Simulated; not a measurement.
# Al2O3: 7 runs along one coordinate

System: Al2O3 (R3m, 5 atoms in the cell).
Method: DFT PBEsol, scalar-relativistic, plane waves, PAW, no spin polarisation.

The 7 runs differ only in the geometry, by a strain of the cell at fixed fractional positions. Against run 4, the strain is εzz = η. The structure derives from a Materials Project entry.

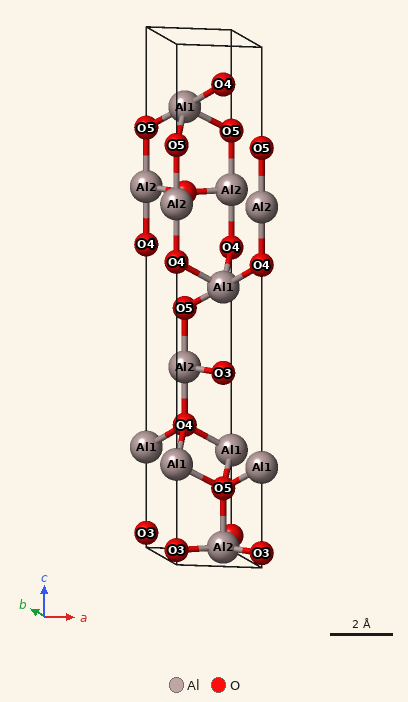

Figure 1. The structure of run 4 (ball-and-stick view of the cell 3 times as large as that of the calculation, set on its symmetry axes, seen slightly off an axis; atoms are numbered from 1 in the order of the input).

### Input of run 4
```yaml
crystal:
  lattice:
    - [1.40235, 0.80964715, 5.7745439075]
    - [-1.40235, 0.80964715, 5.7745439075]
    - [0.0, -1.6192943, 5.7745439075]
  atoms:
    - { symbol: Al, position: [0.8070651802, 0.8070651802, 0.8070651802] }
    - { symbol: Al, position: [0.3067248796, 0.3067248796, 0.3067248796] }
    - { symbol: O, position: [0.9717880947, 0.9717880947, 0.9717880947] }
    - { symbol: O, position: [0.4178820208, 0.4178820208, 0.4178820208] }
    - { symbol: O, position: [0.1935388047, 0.1935388047, 0.1935388047] }
basis:
  ecutwfc: 520.0
kpoints:
  mp_grid: { grid: [9, 9, 9] }
hamiltonian:
  xc: pbesol
scf:
  occupations: { method: gaussian, width: 0.05 }
output:
  forces: true
  stress: true
  eigenvalues: true
```

Command:
```bash
dft run input.yaml --threads 1 --pin off --max-ram 2048MiB --backend cpu --events-out ev --progress --plain --runs-dir out
```

Lattice vectors (Å) and fractional positions of run 4:
```
   1.402350    0.809647    5.774544
  -1.402350    0.809647    5.774544
   0.000000   -1.619294    5.774544
Al  0.807065  0.807065  0.807065
Al  0.306725  0.306725  0.306725
O   0.971788  0.971788  0.971788
O   0.417882  0.417882  0.417882
O   0.193539  0.193539  0.193539
```

Run 2 differs from it as follows:
```diff
-    - [1.40235, 0.80964715, 5.7745439075]
-    - [-1.40235, 0.80964715, 5.7745439075]
-    - [0.0, -1.6192943, 5.7745439075]
+    - [1.40235, 0.80964715, 5.4665666667]
+    - [-1.40235, 0.80964715, 5.4665666667]
+    - [0.0, -1.6192943, 5.4665666667]
```

### Results, with one run withheld

```csv
run,strain parameter η (%),"free energy per atom, from the lowest run given (meV)",pressure (GPa),gap on the mesh (eV)
1,−8.0002,184.70,79.84,6.08
2,−5.3334,?,?,?
3,−2.6665,45.01,56.65,5.83
4,0.0000,12.44,47.57,5.67
5,2.6667,0.00,39.82,5.47
6,5.3336,4.87,33.21,5.26
7,7.9999,24.68,27.56,4.94
```

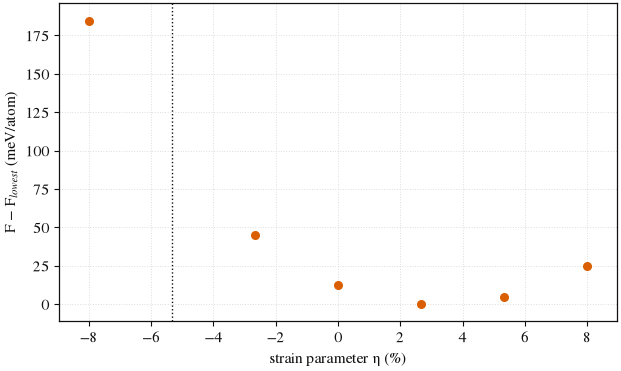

Figure 2. Free energy per atom of the runs given; the dotted line marks run 2.

What should run 2 give?

A cubic polynomial in the coordinate, fitted to the 6 runs given, misses them by at most 0.18 meV per atom. With x = η − 0.8889, it reads F = 6.0293 − 5.7896 x + 1.3719 x² − 0.026745 x³ (meV per atom). At run 2 it gives 101.61 meV per atom, and the run itself gives 101.08. The fit has its minimum at η = 3.1482 %. So low a polynomial doesn't follow these energies more closely. The gap on the mesh goes, without turning, from 6.08 eV in run 1 to 4.94 eV in run 7; run 2 has 5.97 eV. These are gaps of this functional on this mesh, which can miss the band edges; they aren't the measured gap.

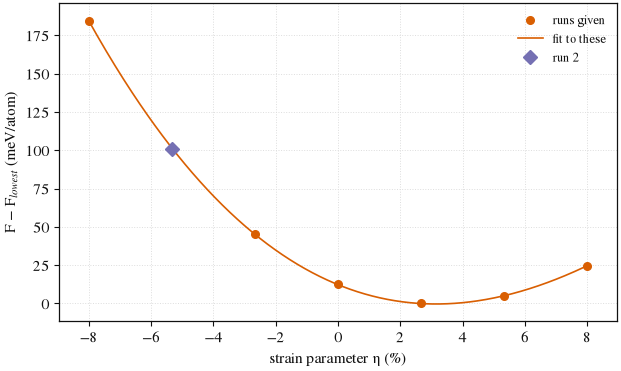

Figure 3. The fit and the withheld run.

### Output, shortened to warnings, some set-up lines, iterations and results (run 2)
```
Basis set: ecut = 520 eV, 987 PW (Γ), FFT grids on a1−a3, a2−a3, a3, exchange–correlation on 48×48×90 points (8 copies of the dense FFT grid, shifted against one another)
Symmetry: 6 space group operations
k-points: 85 of 729 (time reversal used)
Initial density: superposition of atomic densities (neutral atoms: chi_scale 0, normalization atom), corrected by the library's trained network
[...]
SCF iter   1: F=—  HF=-2737.428484 eV  |F-HF|=—  |Δ(HF+E_count)|=         —  Δρ=1.60e-2  dr2=6.89e-2  ethr=1.77e-3  ⟨swp⟩=6.4  Hψ=8850  notcnv=0
SCF iter   2: F=—  HF=-2737.409070 eV  |F-HF|=—  |Δ(HF+E_count)|=   1.94e-2  Δρ=5.16e-3  dr2=5.45e-3  ethr=2.87e-4  ⟨swp⟩=2.3  Hψ=3304  notcnv=0  defer=85
SCF iter   3: F=—  HF=-2737.407401 eV  |F-HF|=—  |Δ(HF+E_count)|=   1.67e-3  Δρ=1.29e-3  dr2=2.50e-4  ethr=2.27e-5  ⟨swp⟩=2.0  Hψ=2483  notcnv=0
SCF iter   4: F=—  HF=-2737.407479 eV  |F-HF|=—  |Δ(HF+E_count)|=   7.82e-5  Δρ=6.13e-4  dr2=7.69e-5  ethr=1.04e-6  ⟨swp⟩=2.0  Hψ=2203  notcnv=0
SCF iter   5: F=—  HF=-2737.407468 eV  |F-HF|=—  |Δ(HF+E_count)|=   1.12e-5  Δρ=7.29e-5  dr2=8.22e-7  ethr=3.20e-7  ⟨swp⟩=2.5  Hψ=2218  notcnv=0
SCF iter   6: F=—  HF=-2737.407469 eV  |F-HF|=—  |Δ(HF+E_count)|=   3.85e-7  Δρ=2.79e-5  dr2=2.19e-7  ethr=4.17e-10  ⟨swp⟩=6.4  Hψ=6749  notcnv=0
SCF iter   7: F=-2737.407469 eV  HF=-2737.407469 eV  |F-HF|=2.50e-9  |Δ(HF+E_count)|=   1.22e-9  Δρ=1.03e-5  dr2=1.58e-8  ethr=4.17e-10  ⟨swp⟩=5.4  Hψ=5076  notcnv=0
SCF 1 converged in 7 iterations: F = -2737.407469 eV  dr2 = 1.58e-8
SCF converged after 7 iterations
Free energy (F): -2737.407469 eV
Harris-Foulkes:  -2737.407469 eV  (|F-HF|=2.50e-9)
Internal energy: -2737.407469 eV  (E = F + TS)
E sigma→0 (E₀):  -2737.407469 eV
Fermi energy:    13.405341 eV
--- Per-component energies (eV) ---
  E_band       = 63.727707
  E_kinetic    = 609.662324
  E_local      = -939.996458  (includes V_loc(G=0)·N_el)
  E_nonlocal   = 169.341746
  E_hartree    = 349.322555
  E_xc         = -307.836272
  E_vxc        = -352.405056  (∫ρ·V_xc dr)
  E_paw        = -1373.108205  (= ΣΔE_a)
  E_vpaw       = -121.522215  (= ΣTr[D̂ρ^β])
  E_aug_tail   = 0.002482  (compensation charges beyond the density's cutoff)
  E_ewald      = -1244.939783
  E_core_change = 0.144142  (= ΣΔE_core)
  E_smearing   = -0.000000  (= −TS)
  E_closure    = 0.000000  (closes the sum)
  Σ components = -2737.407469   (vs F -2737.407469, Δ=0.00e0)
--- Forces (eV/Å), atoms counted from 1 ---
  atom   1  Al     0.00000000     0.00000000    -0.14861743
  atom   2  Al     0.00000000    -0.00000000    -0.00648047
  atom   3  O      0.00000000    -0.00000000    -0.04628643
  atom   4  O      0.00000000     0.00000000    -0.65810613
  atom   5  O      0.00000000    -0.00000000     0.85946718
  max |Σ_I F_I| component: 2.33e-5 eV/Å
--- Stress (GPa, compression-positive) ---
       74.574596       0.000000       0.000000
        0.000000      74.574596      -0.000000
        0.000000      -0.000000      52.765327
  P = ⅓ Tr σ = 67.3048 GPa (673.048 kbar)
```

Timing: 7 timed runs behind this (PBEsol single point; inputs of 5 atoms) took 4.3 to 5.5 s of wall time each (median 5 s), on one thread of Intel Xeon 6975P-C (Granite Rapids). The hosts were shared, and the program was a development build.
